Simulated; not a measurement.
# BaWO₄: conductivity and thermopower by direction

BaWO₄ in the tetragonal space group I4₁/a, with a = 5.667 Å and c = 12.739 Å. The plot compares the c axis with directions perpendicular to it, at 300 K. Bands from the unnamed code (r²SCAN, 8 × 8 × 8 k-points) were interpolated to a fine mesh. The Boltzmann equation is solved for rigid bands with a constant relaxation time τ.

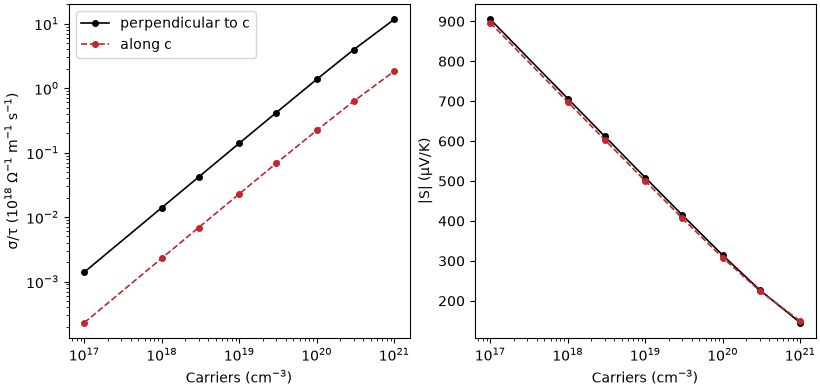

At 10²⁰ electrons per cm³ σ/τ is 6.2 times as large perpendicular to c as along it, while |S| differs by 6 µV/K (314 perpendicular to c, 308 along it). That is typical of a band with unequal masses: the masses set the conductivity in each direction, while the Seebeck coefficient depends mainly on where the Fermi level lies. The ratio is that of σ/τ; a relaxation time that depends on direction would change it. A crystal with so wide a gap can hardly be doped like this; the curves show what its bands alone would give. The runs have no spin–orbit coupling.

Values given without a source come from calculations.

Measured cost of this study's runs, whether or not they are used above (unnamed code, r2SCAN, BaWO4, 12 atoms, k-mesh 6×6×6, cutoff 500 eV), all on 4 threads of Intel Xeon at 2.50GHz (Skylake/Cascade Lake), shared host:

| run | dense mesh | runs | wall time |
| --- | --- | --- | --- |
| SCF | – | 1 | 52 s |
| SCF, dense-mesh levels and bands, from a saved state | 8×8×8 | 1 | 88 s |
| SCF and states at listed k-points, from a saved state | – | 3 | 40 s to 2.2 min each |

Each time is that of one step. Some steps read the files of earlier runs, which need not all be listed here.
